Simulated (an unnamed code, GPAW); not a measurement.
# Optical response of a layer of WS2 (model structure), part 2 of 2

Aim: how much light one layer of WS2 (model structure) absorbs, and at which energies. The structure is a model built here, which may or may not match a known phase. The cell is first relaxed with the unnamed code.

GPAW 26.7.0; DFT, LDA, plane-wave PAW (GPAW data sets), scalar-relativistic, RPA, optical limit.

So far: The structure; Relaxation.

### 3. Ground state

First the ground state: is it a metal or has it a gap?

This step: DFT, LDA, plane-wave PAW (GPAW data sets), scalar-relativistic, ground state (GPAW 26.7.0).

The cell differs from the one that the last finished run ended in (c 30.184 → 19.130 Å).

File gs.py:

```python
from ase import Atoms
from ase.dft.bandgap import bandgap
from gpaw import GPAW, PW, FermiDirac

atoms = Atoms(['W', 'S', 'S'],
              cell=[[3.125306313551, 0.000000000000, 0.000000000000],
                    [-1.562653156775, 2.706594662143, 0.000000000000],
                    [0.000000000000, 0.000000000000, 19.130296000000]],
              scaled_positions=[[0.000000000000, 0.000000000000, 0.500000000000],
                                [0.666666666667, 0.333333333333, 0.418429732400],
                                [0.666666666667, 0.333333333333, 0.581570267600]],
              pbc=[True, True, False])
atoms.calc = GPAW(mode=PW(400), xc='LDA', kpts={'size': (8, 8, 1), 'gamma': True},
                  occupations=FermiDirac(0.05), maxiter=150, txt='gs.txt')
print('energy (eV)', atoms.get_potential_energy())
print('Fermi level (eV)', atoms.calc.get_fermi_level())
print('valence electrons', atoms.calc.get_number_of_electrons())
print('gap (eV)', bandgap(atoms.calc, output=None)[0])
print('direct gap (eV)', bandgap(atoms.calc, direct=True, output=None)[0])
atoms.calc.write('gs.gpw')
```

Run with:

```sh
$ OMP_NUM_THREADS=1 python gs.py
```

Numbers of over 12 decimals in the logs are rounded to 6 here.

The program printed:

```text
__  _  _
 | _ |_)|_||  |
 |__||  | ||/\| - 26.7.0

Versions:
  Python: 3.12.14
  ASE:    3.29.0
  Numpy:  2.5.5
  Scipy:  1.18.1
  Libxc:  7.0.0

Input parameters:
  mode=PW(ecut=400.0),
  kpts=MonkhorstPack(size=(8, 8, 1), gamma=True),
  maxiter=150,
  occupations=Occupations(name='fermi-dirac', width=0.05, fixmagmom=False),
  xc=XC(name='LDA')

Diagonalizing LCAO Hamiltonian
Converting LCAO to pw mode

            S

       W

            S

Atoms  # Å, Bohr magnetons
|   | symbol |        x |        y |         z |    initial magnetic moments |
| 0 |      W | 0.000000 | 0.000000 |  9.565148 | ( 0.0000,  0.0000,  0.0000) |
| 1 |      S | 1.562653 | 0.902198 |  8.004685 | ( 0.0000,  0.0000,  0.0000) |
| 2 |      S | 1.562653 | 0.902198 | 11.125611 | ( 0.0000,  0.0000,  0.0000) |

Unit cell  # Å
| periodic |         x |        y |         z |   lengths |     angles |
|      yes |  3.125306 | 0.000000 |  0.000000 |  3.125306 |  90.000000 |
|      yes | -1.562653 | 2.706595 |  0.000000 |  3.125306 |  90.000000 |
|       no |  0.000000 | 0.000000 | 19.130296 | 19.130296 | 120.000000 |

Number of symmetries: 12
Symmetry operations  # r_c * U_cc + t_c -> r_c
|    | kind |            matrix            |
|  0 |  σ   |  1, 1, 0,  0,-1, 0,  0, 0, 1 |
|  1 |  C2  |  1, 1, 0,  0,-1, 0,  0, 0,-1 |
|  2 |  E   |  1, 0, 0,  0, 1, 0,  0, 0, 1 |
|  3 |  σ   |  1, 0, 0,  0, 1, 0,  0, 0,-1 |
|  4 |  C3  |  0, 1, 0, -1,-1, 0,  0, 0, 1 |
|  5 |  S3  |  0, 1, 0, -1,-1, 0,  0, 0,-1 |
|  6 |  σ   |  0,-1, 0, -1, 0, 0,  0, 0, 1 |
|  7 |  C2  |  0,-1, 0, -1, 0, 0,  0, 0,-1 |
|  8 |  σ   | -1, 0, 0,  1, 1, 0,  0, 0, 1 |
|  9 |  C2  | -1, 0, 0,  1, 1, 0,  0, 0,-1 |
| 10 |  C3  | -1,-1, 0,  1, 0, 0,  0, 0, 1 |
| 11 |  S3  | -1,-1, 0,  1, 0, 0,  0, 0,-1 |

BZ-sampling:
  Number of BZ points: 64
  Number of IBZ points: 10

  Monkhorst-Pack size: [8, 8, 1]
  Monkhorst-Pack shift: [0.0625, 0.0625, 0.0]

K-points  # in reciprocal-cell coordinates
|   |                                coordinates |     weight |
| 0 | (  0.00000000,   0.00000000,   0.00000000) | 0.01562500 |
| 1 | (  0.12500000,   0.00000000,   0.00000000) | 0.09375000 |
| 2 | (  0.25000000,  -0.12500000,   0.00000000) | 0.09375000 |
| 3 | (  0.25000000,   0.00000000,   0.00000000) | 0.09375000 |
| 4 | (  0.37500000,  -0.12500000,   0.00000000) | 0.18750000 |
| 5 | (  0.37500000,   0.00000000,   0.00000000) | 0.09375000 |
| 6 | (  0.37500000,   0.37500000,   0.00000000) | 0.09375000 |
| 7 | (  0.50000000,   0.25000000,   0.00000000) | 0.09375000 |
| 8 | (  0.50000000,   0.37500000,   0.00000000) | 0.18750000 |
| 9 | (  0.50000000,   0.50000000,   0.00000000) | 0.04687500 |

Plane wave coefficients: 2961
Cutoff: 400.0 eV

Spin-components: 1 (collinear spins)
Bands:           20
Projectors:      16
Spin-degeneracy: 2
Datatype:        complex128

Parallelization:
  kpt:    1
  domain: 1
  band:   1

Density:
  Valence electrons: 26.0
  Components: 1
  Grid points: [15 15 90]
  Charge: 0.0  # |e|

Potential:
  Grid points: [15 15 90]

species:
  W:
    name:    Tungsten
    id:
    Z:       74.0
    valence: 14
    core:    60
    charge:  0.0  # [|e|]
    compensation charges:
      type: gauss
      rc: 0.40  # [Å]
      lmax: 2
    cutoffs:
      filter: 2.36  # [Å]
      core: 3.02  # [Å]
    projectors
    | kind |    occ | energy [eV] | rcut [Å] |
    |   5s |  2.000 |     -79.053 |    1.344 |
    |   6s |  2.000 |      -5.886 |    1.344 |
    |   5p |  6.000 |     -43.417 |    1.355 |
    |   6p |  0.000 |      -1.469 |    1.355 |
    |   5d |  4.000 |      -4.693 |    1.228 |
    |    d |        |      22.518 |    1.228 |

    Using partial waves for W as LCAO basis

  S:
    name:    Sulfur
    id:
    Z:       16.0
    valence: 6
    core:    10
    charge:  0.0  # [|e|]
    compensation charges:
      type: gauss
      rc: 0.24  # [Å]
      lmax: 2
    cutoffs:
      filter: 1.77  # [Å]
      core: 1.66  # [Å]
    projectors
    | kind |    occ | energy [eV] | rcut [Å] |
    |   3s |  2.000 |     -17.278 |    0.974 |
    |   3p |  4.000 |      -7.106 |    0.979 |
    |    s |        |       9.933 |    0.974 |
    |    p |        |      20.105 |    0.979 |
    |    d |        |       0.000 |    0.900 |

    Using partial waves for S as LCAO basis

Reference energy: -460165.274101  # eV

eigensolver:
  PPCG
  Converge bands: occupied
  niter=2

density mixing:
  MSR1-Mixer
  Pratt-step length: 0.05
  Maximum mixing coefficient: 0.75
  Old densities: 10
  SVD Regularization: 0.005
  Good broyden scale: 1.0
  Trust region scale: 1.0
  Backstep threshold: 4.0
  History deletion threshold: 6.0
  Fourier metric: weight=20.0, sigma=0.015

occupation numbers:
  Fermi-Dirac:
    width: 0.0500  # eV

poisson solver:
  ecut: 3200.0  # eV

xc functional:
  name: None

convergence criteria:
- Maximum [total energy] change in last 3 cyles: 0.0005 eV / valence electron
- Maximum integral of absolute [dens]ity change: 0.0001 electrons / valence electron
- Maximum integral of absolute [eigenst]ate change: 4e-08 eV^2 / valence electron
maximum number of iterations: 150

SCF iterations
|iter     |      energy | eigst |  dens |
|iter:   1||  -25.197283 | +0.24 |       |
|iter:   2||  -25.172861 | -1.26 | -1.19 |
|iter:   3||  -24.911430 | -1.15 | -1.22 |
|iter:   4||  -24.932561 | -1.42 | -1.63 |
|iter:   5||  -24.827322 | -2.01 | -1.57 |
|iter:   6||  -24.825295 | -3.34 | -2.03 |
|iter:   7||  -24.825311c| -4.20 | -2.91 |
|iter:   8||  -24.825308c| -4.92 | -3.54 |
|iter:   9||  -24.825309c| -5.44 | -4.32c|
|iter:  10||  -24.825309c| -5.94 | -4.89c|
|iter:  11||  -24.825309c| -6.32 | -5.30c|
|iter:  12||  -24.825309c| -6.76 | -5.84c|
|iter:  13||  -24.825309c| -7.09 | -6.48c|
|iter:  14||  -24.825309c| -7.45c| -6.99c|

Converged in 14 steps
Energy contributions relative to reference atoms: (reference = -460165.274101)

Energy contributions:
  Kinetic:          20.690013
  Coulomb:         -21.599392
  Zero:             -0.026410
  External:          0.000000
  Xc:              -23.889519
  Entropy:          -0.000000
  Spinorbit:         0.000000
  ----------------------------
  Free energy:     -24.825309
  Extrapolated:    -24.825309

dipole moment: (-2.195252, -12.195761, 0.000022)  # |e|*Ang

Fermi level: -0.455
Eigenvalues  # (at kpt = [0.000, 0.000, 0.000])
| band index |      eig [eV] | occ [0-2] |
|          0 |       -75.053 |     2.000 |
|        ... |               |           |
|          5 |       -14.587 |     2.000 |
|          6 |        -7.928 |     2.000 |
|          7 |        -4.266 |     2.000 |
|          8 |        -4.266 |     2.000 |
|          9 |        -3.602 |     2.000 |
|         10 |        -2.952 |     2.000 |
|         11 |        -2.952 |     2.000 |
|         12 |        -1.549 |     2.000 |
|         13 |         1.658 |     0.000 |
|         14 |         1.658 |     0.000 |
|         15 |         1.856 |     0.000 |
|         16 |         1.856 |     0.000 |
|         17 |         3.818 |     0.000 |
|         18 |         4.202 |     0.000 |
|         19 |         4.403 |     0.000 |

Gap: 2.328 eV
Transition (v -> c):
  (s=0, k=0, n=12, [0.00, 0.00, 0.00]) -> (s=0, k=4, n=13, [0.38, -0.12, 0.00])
Direct/indirect transitions are different
Direct gap: 2.454 eV
Transition at: (s=0, k=6, n=12, [0.38, 0.38, 0.00])
vacuum-level: 4.551  # V

--- standard output ---
energy (eV) -24.825309
Fermi level (eV) -0.455030
valence electrons 26.0
gap (eV) 2.328182
direct gap (eV) 2.454142
```

Read-outs, printed or worked out from the files:

```
energy                 : -24.83 eV
Fermi energy           : -0.4550 eV
gap on the k-mesh      : 2.328 eV
direct gap on the mesh : 2.454 eV
electrons              : 26
```

There is a gap, 2.33 eV on this mesh (points off the mesh can give less), so no carriers' term is needed.

### 4. Bands for the response

The response needs many more empty bands than the density does.

This step: DFT, LDA, plane-wave PAW (GPAW data sets), scalar-relativistic, bands at fixed density (GPAW 26.7.0).

File nscf.py:

```python
from ase.dft.bandgap import bandgap
from gpaw import GPAW, FermiDirac

calc = GPAW('gs.gpw').fixed_density(kpts={'size': (24, 24, 1), 'gamma': True}, nbands=51, convergence={'bands': 45},
                                    occupations=FermiDirac(0.001), txt='nscf.txt')
print('gap (eV)', bandgap(calc, output=None)[0])
print('direct gap (eV)', bandgap(calc, direct=True, output=None)[0])
print('top band over the Fermi level (eV)', min(calc.get_eigenvalues(kpt=k)[44] for k in range(len(calc.get_ibz_k_points()))) - calc.get_fermi_level())
calc.write('full.gpw', mode='all')
```

Run with:

```sh
$ OMP_NUM_THREADS=1 python nscf.py
```

The program printed:

```text
Diagonalizing LCAO Hamiltonian
Converting LCAO to pw mode
convergence criteria:
- Maximum integral of absolute [eigenst]ate change: 4e-08 eV^2 / valence electron
maximum number of iterations: 150

SCF iterations
|iter     |      energy | eigst |  dens |
|iter:   1||             | +3.30 |       |
|iter:   2||             | +1.96 |       |
|iter:   3||             | +1.00 |       |
|iter:   4||             | -0.06 |       |
|iter:   5||             | -1.06 |       |
|iter:   6||             | -1.94 |       |
|iter:   7||             | -2.73 |       |
|iter:   8||             | -3.47 |       |
|iter:   9||             | -4.17 |       |
|iter:  10||             | -4.84 |       |
|iter:  11||             | -5.46 |       |
|iter:  12||             | -6.05 |       |
|iter:  13||             | -6.54 |       |
|iter:  14||             | -7.03 |       |
|iter:  15||             | -7.37 |       |
|iter:  16||             | -7.76c|       |
SCF steps: 16
  __  _  _
 | _ |_)|_||  |
 |__||  | ||/\| - 26.7.0

Versions:
  Python: 3.12.14
  ASE:    3.29.0
  Numpy:  2.5.5
  Scipy:  1.18.1
  Libxc:  7.0.0

Input parameters:
  mode=PW(ecut=400.0),
  convergence={'bands': 45},
  gpts=array([15, 15, 90]),
  kpts=MonkhorstPack(size=(24, 24, 1), gamma=True),
  maxiter=150,
  nbands=51,
  occupations=Occupations(name='fermi-dirac', width=0.001, fixmagmom=False),
  parallel={},
  xc=XC(name='LDA')

--- standard output ---
gap (eV) 1.988096
direct gap (eV) 1.988096
top band over the Fermi level (eV) 17.453749
```

Numbers from this step:

* gap on the k-mesh: 1.988 eV
* direct gap on the mesh: 1.988 eV

### 5. Dielectric function, RPA

Local fields let the induced charge screen the field inside the cell, which as a rule lowers ε, most along directions where the density is uneven.

This step: DFT, LDA, plane-wave PAW (GPAW data sets), scalar-relativistic, RPA, optical limit (GPAW 26.7.0).

File df.py:

```python
from gpaw.response.df import DielectricFunction

df = DielectricFunction('full.gpw', frequencies={'type': 'nonlinear', 'domega0': 0.03, 'omega2': 8},
                        ecut=80,
                        eta=0.15,
                        nbands=45,
                        truncation='2D',
                        txt='df.txt')
for direction in ['x', 'z']:
    df.get_polarizability(xc='RPA', direction=direction, filename=f'df_{direction}.csv')
```

Run with:

```sh
$ OMP_NUM_THREADS=1 python df.py
```

The program printed:

```text
Using integrator: PointIntegrator
NonLinearFrequencyDescriptor(from 0.000 to 98.221 eV, 539 points)
Nonperiodic BCs:  [False False  True]
Using integrator: PointIntegrator
NonLinearFrequencyDescriptor(from 0.000 to 98.221 eV, 539 points)
Nonperiodic BCs:  [False False  True]

Calculating chi0 body with:
    Ground state adapter containing:
    Number of spins: 1
    Number of kpoints: 576
    Number of irreducible kpoints: 61
    Number of completely occupied states: 13
    Number of partially occupied states: 13

    Linear response parametrization:
    q_c: [0.0, 0.0, 0.0]
    Number of frequency points: 539
    Planewave cutoff: 80.0
    Number of bands: 45
    Number of planewaves: 255
    Broadening (eta): 0.15

Integrating chi0 body.

Symmetries of q_c:
    Direct symmetries (Uq -> q): 12
    Indirect symmetries (TUq -> q): 12
In total 24 allowed symmetries.

61 groups of equivalent kpoints. 89.409722% reduction.

Integral kind: spectral function

Calculating chi0 optical extensions with:
    Ground state adapter containing:
    Number of spins: 1
    Number of kpoints: 576
    Number of irreducible kpoints: 61
    Number of completely occupied states: 13
    Number of partially occupied states: 13

    Linear response parametrization:
    Number of frequency points: 539
    Planewave cutoff: 80.0
    Number of bands: 45
    Number of planewaves: 255
    Broadening (eta): 0.15
Integrating chi0 head and wings.

Symmetries of q_c:
    Direct symmetries (Uq -> q): 12
    Indirect symmetries (TUq -> q): 12
In total 24 allowed symmetries.

61 groups of equivalent kpoints. 89.409722% reduction.

Integral kind: spectral function wings
```

This step gave:

| Item | Value |
| --- | --- |
| static polarisability along x | 5.43 Å |
| strongest absorbance peak | 4.196 eV |
| peak absorbance | 17.80 % |

Some rows of df_x.csv (energy; Re and Im without local fields; Re and Im with them):

```text
0.000000, 5.859862, -0.000000, 5.429951, -0.000000
0.460735, 5.947053, 0.058748, 5.506512, 0.051480
0.943989, 6.256228, 0.142283, 5.776307, 0.123410
1.451455, 6.975555, 0.325353, 6.393862, 0.275280
1.984998, 8.607527, 1.571539, 7.766360, 1.254534
2.546682, 9.506687, 3.753275, 8.599649, 2.837753
3.138794, 5.372303, 9.424921, 7.205303, 8.052092
3.763875, 2.977400, 5.500193, 2.612959, 6.768739
4.424758, 1.353829, 6.569113, 0.571527, 6.473063
5.124608, -0.296229, 5.606172, -0.752826, 5.270061
5.866977, -0.586055, 4.701230, -0.615818, 4.226016
6.655862, -0.647776, 4.552079, -0.521533, 3.982771
7.495775, -1.561300, 3.300424, -1.443025, 3.138313
8.391833, -0.903451, 2.143080, -0.932802, 2.004508
9.349861, -0.855748, 1.939440, -0.984177, 1.831086
10.376517, -0.900520, 2.379525, -0.884212, 1.958837
11.479449, -1.332910, 2.138702, -1.038956, 1.872513
12.667487, -1.319569, 1.384453, -1.129901, 1.161813
13.950874, -1.268884, 1.070119, -1.033276, 0.932597
15.341572, -1.125935, 0.685154, -0.931357, 0.650555
16.853625, -1.090300, 0.444207, -0.882791, 0.481773
```

The absorbance of the free sheet, E ∥ x has structure finer than the step of the table below, so its rows give means over 1 eV, whole bins alone (the curve runs from 0 to 17.4 eV). Peaks (eV: height): 3.4: 16.5, 4.2: 17.8, 11.5: 12.0.

Values under the direct gap are tails of Lorentzian lines. The absorbance of the free sheet, E ∥ x by photon energy; means over each step:

```
photon energy (eV)  absorbance of the free sheet, E ∥ x (%)
                 1                                    0.106
                 2                                     1.79
                 3                                     11.2
                 4                                     15.5
                 5                                     15.0
                 6                                     13.3
                 7                                     14.0
                 8                                     10.5
                 9                                     10.3
                10                                     10.4
                11                                     10.9
                12                                     9.89
                13                                     8.35
                14                                     7.59
                15                                     6.29
                16                                     5.79
```

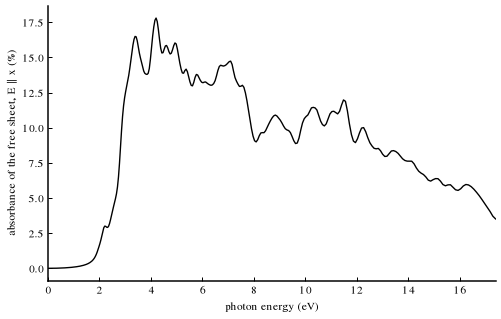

Absorbance of the free sheet, E ∥ x, plotted against photon energy.

The Im polarisability per area has structure finer than the step of the table below, so its rows give means over 1 eV, whole bins alone (the curve runs from 0 to 17.4 eV). Peaks (eV: height): E ∥ x 3.4: 9.28, 4.2: 8.20; E ∥ z 17.2: 0.246.

Values under the direct gap are tails of Lorentzian lines. The Im polarisability per area by photon energy; means over each step:

```
photon energy (eV)  E ∥ x (Å)  E ∥ z (Å)
                 1      0.148     3.9e-4
                 2       1.34     9.2e-4
                 3       6.60    0.00358
                 4       7.27     0.0107
                 5       5.61     0.0143
                 6       4.04     0.0367
                 7       3.70     0.0403
                 8       2.32     0.0586
                 9       2.01     0.0696
                10       1.83     0.0797
                11       1.75     0.0688
                12       1.45     0.0933
                13       1.11      0.124
                14      0.926      0.131
                15      0.705      0.151
                16      0.605      0.176
```

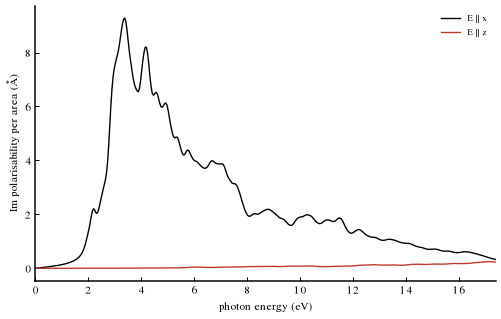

Im polarisability per area against photon energy.

The Re polarisability per area by photon energy:

```
photon energy (eV)  E ∥ x (Å)  E ∥ z (Å)
                 0       5.43      0.372
                 2       7.79      0.378
                 4       3.29      0.392
                 6     -0.585      0.415
                 8      -1.47      0.432
                10     -0.649      0.431
                12      -1.05      0.490
                14      -1.03      0.512
                16     -0.831      0.545
```

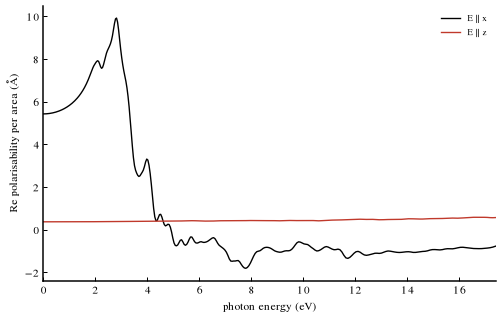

Re polarisability per area against photon energy.

### 6. Outcome

```yaml
static_polarisability_along_x: 5.43 Å
strongest_absorbance_peak: 4.20 eV
peak_absorbance: 17.8 %
```

At this level (LDA, RPA) the WS2 sheet has a static in-plane polarisability of 5.43 Å and absorbs 3.0 % of green light at normal incidence. In the base run the highest peak of the absorbance is 17.8 % of normally incident light, at 4.20 eV (E ∥ x, up to 17 eV). On the mesh the gap is 1.99 eV and the least direct gap 1.99 eV. Excitons and phonon-assisted transitions are missing; LDA gaps are as a rule too small, which pulls the onset down and the polarisability up. Spin-orbit coupling is left out although heavy atoms are present. The sum runs over mesh points, so small or evenly spaced maxima can still be ripples of the mesh. The curves end at 17 eV, about where the summed bands run out. GPAW gives the polarisability directly, with the Coulomb interaction cut off across the sheet. In this version of GPAW the matrix elements of the optical limit are incomplete, which can lower ε − 1 by up to a tenth where first-row anions or d states rule, and shift it by more in d metals. Besides steps told in other documents, this task had 1 run with a known fault of program or setting; those not told in a step above aren't shown.

[Machine, clock and banner lines and Python warnings are left out of the logs.]

[Logs are printed without paths, hosts, clocks, repeated set-up lines and the standing remarks that a program may print on its own settings, such as how far it seeks lower states.]

[Hosts, paths, dates, database ids (printed as entryN), source tags and the programs' standing remarks are cut or masked in the printed files.]
